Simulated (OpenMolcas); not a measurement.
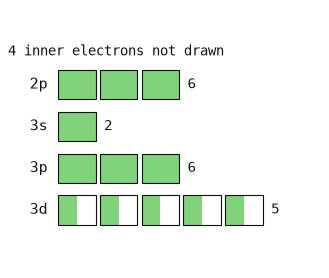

The outer shells of the leading configuration of the lowest level: a box for each of the 2l + 1 orbitals, shaded by the share of the shell that is filled, with the electron count at the right.

## Multiconfigurational calculation for Mn²⁺ (part 1 of 2)

System: Mn²⁺, among 6 point charges of −2 e at 2.16 Å, octahedron (Oh), whose field is part of the energies.
Method: state-averaged CASSCF, active space 5 electrons in the shell 3d, basis ANO-RCC-VDZP, DKH2 scalar Hamiltonian, spin-orbit coupling by RASSI with atomic mean-field integrals (OpenMolcas).

**Input**
```
&GATEWAY
Coord
1

Mn 0.0 0.0 0.0
Basis=ANO-RCC-VDZP
Group=XYZ
NoMove
AngMom=0.0 0.0 0.0
AMFI
XField
3 Angstrom 0
2.160000 0.000000 0.000000 -2.000000
0.000000 2.160000 0.000000 -2.000000
0.000000 0.000000 2.160000 -2.000000
&SEWARD
&RASSCF
FileOrb=start.orb
Symmetry=1
Spin=6
nActEl=5 0 0
Inactive=3 6
Ras2=5 0
CIRoot=1 1 1
SDav=1
CIMx=300
Iter=120 100
PrWF=0.3
OrbListing=Nothing
MaxOrb=0
>>> COPY $Project.JobIph JOB001
&RASSCF
FileOrb=start.orb
Symmetry=1
Spin=4
nActEl=5 0 0
Inactive=3 6
Ras2=5 0
CIRoot=24 24 1
SDav=24
CIMx=300
Iter=120 100
PrWF=0.3
OrbListing=Nothing
MaxOrb=0
>>> COPY $Project.JobIph JOB002
&RASSCF
FileOrb=start.orb
Symmetry=1
Spin=2
nActEl=5 0 0
Inactive=3 6
Ras2=5 0
CIRoot=75 75 1
SDav=75
CIMx=300
Iter=120 100
PrWF=0.3
OrbListing=Nothing
MaxOrb=0
>>> COPY $Project.JobIph JOB003
&RASSI
NrOfJobIphs=3 1 24 75
1
1 2 3 4 5 6 7 8 9 10 11 12 13 14 15 16 17 18 19 20 21 22 23 24
1 2 3 4 5 6 7 8 9 10 11 12 13 14 15 16 17 18 19 20 21 22 23 24 25 26 27
28 29 30 31 32 33 34 35 36 37 38 39 40 41 42 43 44 45 46 47 48 49 50 51
52 53 54 55 56 57 58 59 60 61 62 63 64 65 66 67 68 69 70 71 72 73 74 75
IphNames
JOB001
JOB002
JOB003
EJob
SpinOrbit
DIPRint=1.0
SOCoupling=1000.0
Subsets=2
Property=9
'ANGMOM' 1 'ANGMOM' 2 'ANGMOM' 3 'MLTPL  1' 1 'MLTPL  1' 2 'MLTPL  1' 3
'AMFI' 1 'AMFI' 2 'AMFI' 3
SOProperty=3
'ANGMOM' 1 'ANGMOM' 2 'ANGMOM' 3
```

The file start.orb holds starting orbitals from an earlier step. A driver script formed the levels outside the program, from RASSI's spin-orbit matrix and the active-space energies, averaged over the components of each term or state.

Hardware: 1 thread of Arm Neoverse V2, 24 GiB of memory available, shared host.

Launched with:
```bash
OMP_NUM_THREADS=1 MOLCAS_MEM=1689 MOLCAS_PROJECT=a pymolcas a.inp > a.log  # once for each step of the input, in one work folder
```

**The program's output (extracts)**
```
--- SEWARD ---
Basis set label: MN.ANO-RCC...5S4P2D1F.

      Electronic valence basis set:
      ------------------
      Associated Effective Charge  25.000000 au
      Associated Actual Charge     25.000000 au
      Nuclear Model: Point charge

      Shell  nPrim  nBasis  Cartesian Spherical Contaminant
         s      21       5        X
         p      15       4        X
         d      10       2                 X
         f       6       1                 X
                  Relativistic Douglas-Kroll-Hess integrals:
                    - DKH order of Hamiltonian: 2
                    - DKH order of Properties : 0
                  Atomic mean-field integrals
--- RASSCF ---
Wave function specifications:
      -----------------------------

      Number of closed shell electrons          18
      Number of electrons in active shells       5
      Max number of holes in RAS1 space          0
      Max nr of electrons in RAS3 space          0
      Number of inactive orbitals                9
      Number of active orbitals                  5
      Number of secondary orbitals              20
      Spin quantum number                      2.5
      State symmetry                             1
Orbital specifications:
      -----------------------

      Symmetry species                           1   2
                                                ag  au
      Frozen orbitals                            0   0
      Inactive orbitals                          3   6
      Active orbitals                            5   0
      RAS1 orbitals                              0   0
      RAS2 orbitals                              5   0
      RAS3 orbitals                              0   0
      Secondary orbitals                         7  13
      Deleted orbitals                           0   0
      Number of basis functions                 15  19
      Number of CSFs                             1
      Number of root(s) required                 1
      Iter CI   SX   CI       RASSCF       Energy    max ROT     max BLB   max BLB  Level Ln srch  Step   QN
          iter iter root      energy       change     param      element    value   shift minimum  type update
 Nr of preliminary CI iterations:   1
      Total energies have been shifted. Add                -1000.00 au
        1   1    5    1  -162.46126073    0.00E+00  -7.33E-02    6  13 1  1.22E-01*  0.35   0.00    SX    NO
        2   1    5    1  -162.48098388   -1.97E-02*  2.33E-02    4  10 2  9.67E-02*  0.46   0.00    SX    NO
        3   1    5    1  -162.48481334   -3.83E-03* -1.28E-02    6  12 2 -3.02E-02*  0.41   0.00    SX    NO
        4   1    5    1  -162.48550930   -6.96E-04*  5.16E-03    6  12 2  1.74E-02*  0.43   0.00    SX    NO
        5   1    5    1  -162.48565981   -1.51E-04*  1.69E-03    6  12 2 -7.34E-03*  0.42   0.70    QN   YES
        6   1    4    1  -162.48569896   -3.91E-05* -3.00E-04    8  15 1  4.81E-04*  0.42   1.03    QN   YES
        7   1    3    1  -162.48569943   -4.73E-07*  1.53E-04    8  15 1  1.36E-04*  0.42   1.51    LS   YES
        8   1    4    1  -162.48569949   -6.09E-08*  3.46E-05    6  12 2  7.33E-05   0.42   1.00    QN   YES
        9   1    3    1  -162.48569950   -9.06E-09   4.78E-06    4  11 1 -6.60E-06   0.42   1.09    QN   YES
      Convergence after  9 iterations
       10   1    3    1  -162.48569950   -1.66E-10   4.78E-06    5  11 2 -3.37E-06   0.42   1.09    QN   YES
      Natural orbitals and occupation numbers for root  1
      sym 1:   1.000000   1.000000   1.000000   1.000000   1.000000
::    RASSCF root number  1 Total energy:  -1162.48569950
--- RASSCF ---
Wave function specifications:
      -----------------------------

      Number of closed shell electrons          18
      Number of electrons in active shells       5
      Max number of holes in RAS1 space          0
      Max nr of electrons in RAS3 space          0
      Number of inactive orbitals                9
      Number of active orbitals                  5
      Number of secondary orbitals              20
      Spin quantum number                      1.5
      State symmetry                             1
Orbital specifications:
      -----------------------

      Symmetry species                           1   2
                                                ag  au
      Frozen orbitals                            0   0
      Inactive orbitals                          3   6
      Active orbitals                            5   0
      RAS1 orbitals                              0   0
      RAS2 orbitals                              5   0
      RAS3 orbitals                              0   0
      Secondary orbitals                         7  13
      Deleted orbitals                           0   0
      Number of basis functions                 15  19
      Number of CSFs                            24
      Number of root(s) required                24
      Iter CI   SX   CI       RASSCF       Energy    max ROT     max BLB   max BLB  Level Ln srch  Step   QN
          iter iter root      energy       change     param      element    value   shift minimum  type update
 Nr of preliminary CI iterations:   1
      Total energies have been shifted. Add                -1000.00 au
        1   1    3    0  -162.30098665    0.00E+00  -1.47E-02    8  15 1 -2.41E-02*  0.42   0.00    SX    NO
        2   1    5    0  -162.30234456   -1.36E-03* -3.03E-03    6  10 2 -2.38E-02*  0.39   0.00    SX    NO
        3   1    5    0  -162.30253067   -1.86E-04* -2.67E-03    6  10 2  5.30E-03*  0.40   0.00    SX    NO
        4   1    5    0  -162.30256551   -3.48E-05*  9.56E-04    6  10 2 -4.30E-03*  0.40   0.00    SX    NO
        5   1    4    0  -162.30257298   -7.46E-06*  3.84E-04    6  10 2  1.64E-03*  0.40   0.68    QN   YES
        6   1    4    0  -162.30257524   -2.26E-06*  2.59E-05    6  10 2 -6.66E-05   0.40   1.01    QN   YES
        7   1    3    0  -162.30257525   -9.97E-09   8.43E-06    6  10 2 -2.43E-05   0.40   1.35    QN   YES
      Convergence after  7 iterations
        8   1    3    0  -162.30257525   -7.99E-10   8.43E-06    6  13 1  8.49E-07   0.40   1.35    QN   YES
      Natural orbitals and occupation numbers for root  1
      sym 1:   1.022071   1.617162   0.361612   1.197731   0.801424
      Natural orbitals and occupation numbers for root  2
      sym 1:   0.361351   1.197420   1.022153   1.617389   0.801687
      Natural orbitals and occupation numbers for root  3
      sym 1:   1.814547   0.997437   1.000273   1.002312   0.185432
::    RASSCF root number  1 Total energy:  -1162.35148611
::    RASSCF root number  2 Total energy:  -1162.35148611
::    RASSCF root number  3 Total energy:  -1162.35148611
::    RASSCF root number  4 Total energy:  -1162.34366560
::    RASSCF root number  5 Total energy:  -1162.34366560
::    RASSCF root number  6 Total energy:  -1162.34366560
::    RASSCF root number  7 Total energy:  -1162.34133159
::    RASSCF root number  8 Total energy:  -1162.34133159
::    RASSCF root number  9 Total energy:  -1162.34056342
::    RASSCF root number 10 Total energy:  -1162.31009241
::    RASSCF root number 11 Total energy:  -1162.31009241
::    RASSCF root number 12 Total energy:  -1162.31009241
::    RASSCF root number 13 Total energy:  -1162.30883343
::    RASSCF root number 14 Total energy:  -1162.30883343
::    RASSCF root number 15 Total energy:  -1162.30883343
::    RASSCF root number 16 Total energy:  -1162.30487356
::    RASSCF root number 17 Total energy:  -1162.30487356
::    RASSCF root number 18 Total energy:  -1162.24575519
::    RASSCF root number 19 Total energy:  -1162.24575519
::    RASSCF root number 20 Total energy:  -1162.24575519
::    RASSCF root number 21 Total energy:  -1162.23788736
::    RASSCF root number 22 Total energy:  -1162.23714890
::    RASSCF root number 23 Total energy:  -1162.23714890
::    RASSCF root number 24 Total energy:  -1162.23714890
--- RASSCF ---
Wave function specifications:
      -----------------------------

      Number of closed shell electrons          18
      Number of electrons in active shells       5
      Max number of holes in RAS1 space          0
      Max nr of electrons in RAS3 space          0
      Number of inactive orbitals                9
      Number of active orbitals                  5
      Number of secondary orbitals              20
      Spin quantum number                      0.5
      State symmetry                             1
Orbital specifications:
      -----------------------

      Symmetry species                           1   2
                                                ag  au
      Frozen orbitals                            0   0
      Inactive orbitals                          3   6
      Active orbitals                            5   0
      RAS1 orbitals                              0   0
      RAS2 orbitals                              5   0
      RAS3 orbitals                              0   0
      Secondary orbitals                         7  13
      Deleted orbitals                           0   0
      Number of basis functions                 15  19
      Number of CSFs                            75
      Number of root(s) required                75
      Iter CI   SX   CI       RASSCF       Energy    max ROT     max BLB   max BLB  Level Ln srch  Step   QN
          iter iter root      energy       change     param      element    value   shift minimum  type update
 Nr of preliminary CI iterations:   1
      Total energies have been shifted. Add                -1000.00 au
        1   1    3    0  -162.19364536    0.00E+00   8.75E-03    8  15 1 -1.33E-02*  0.39   0.00    SX    NO
        2   1    5    0  -162.19411746   -4.72E-04* -2.07E-03    6  10 2 -1.44E-02*  0.38   0.00    SX    NO
        3   1    5    0  -162.19418551   -6.80E-05*  1.70E-03    6  10 2  3.58E-03*  0.39   0.00    SX    NO
        4   1    5    0  -162.19419930   -1.38E-05* -6.74E-04    6  10 2 -2.79E-03*  0.38   0.00    SX    NO
        5   1    4    0  -162.19420253   -3.22E-06* -2.61E-04    6  10 2  1.15E-03*  0.38   0.67    QN   YES
        6   1    3    0  -162.19420361   -1.08E-06*  1.23E-05    6  10 2 -3.83E-05   0.38   1.01    QN   YES
        7   1    3    0  -162.19420361   -2.89E-09   3.92E-06    6  10 2 -1.30E-05   0.38   1.36    QN   YES
      Convergence after  7 iterations
        8   1    3    0  -162.19420361   -2.28E-10   3.92E-06    8  15 1  2.17E-07   0.38   1.36    QN   YES
      Natural orbitals and occupation numbers for root  1
      sym 1:   1.724659   1.708063   0.260484   1.018404   0.288390
      Natural orbitals and occupation numbers for root  2
      sym 1:   1.670763   1.075779   0.356297   1.666075   0.231087
      Natural orbitals and occupation numbers for root  3
      sym 1:   1.026017   1.699848   0.259913   1.721058   0.293164
::    RASSCF root number  1 Total energy:  -1162.29424757
::    RASSCF root number  2 Total energy:  -1162.29424757
::    RASSCF root number  3 Total energy:  -1162.29424757
::    RASSCF root number  4 Total energy:  -1162.28890214
::    RASSCF root number  5 Total energy:  -1162.28660630
::    RASSCF root number  6 Total energy:  -1162.28660630
::    RASSCF root number  7 Total energy:  -1162.28660630
::    RASSCF root number  8 Total energy:  -1162.28542490
::    RASSCF root number  9 Total energy:  -1162.28542490
::    RASSCF root number 10 Total energy:  -1162.28542490
::    RASSCF root number 11 Total energy:  -1162.28310528
::    RASSCF root number 12 Total energy:  -1162.28310528
::    RASSCF root number 13 Total energy:  -1162.27960550
::    RASSCF root number 14 Total energy:  -1162.26496763
::    RASSCF root number 15 Total energy:  -1162.26496763
::    RASSCF root number 16 Total energy:  -1162.26496763
::    RASSCF root number 17 Total energy:  -1162.25962325
::    RASSCF root number 18 Total energy:  -1162.25962325
::    RASSCF root number 19 Total energy:  -1162.25129319
::    RASSCF root number 20 Total energy:  -1162.25129319
::    RASSCF root number 21 Total energy:  -1162.25129319
::    RASSCF root number 22 Total energy:  -1162.24327525
::    RASSCF root number 23 Total energy:  -1162.24327525
::    RASSCF root number 24 Total energy:  -1162.24327525
::    RASSCF root number 25 Total energy:  -1162.24260819
::    RASSCF root number 26 Total energy:  -1162.23621765
::    RASSCF root number 27 Total energy:  -1162.23621765
::    RASSCF root number 28 Total energy:  -1162.23621765
::    RASSCF root number 29 Total energy:  -1162.23272635
::    RASSCF root number 30 Total energy:  -1162.23272635
```

(Continued in part 2.) Outcome of the run: converged.

The OpenMolcas run behind this took 20 s of wall time on one thread of Arm Neoverse V2. The machine was shared with other jobs, which can slow a run.
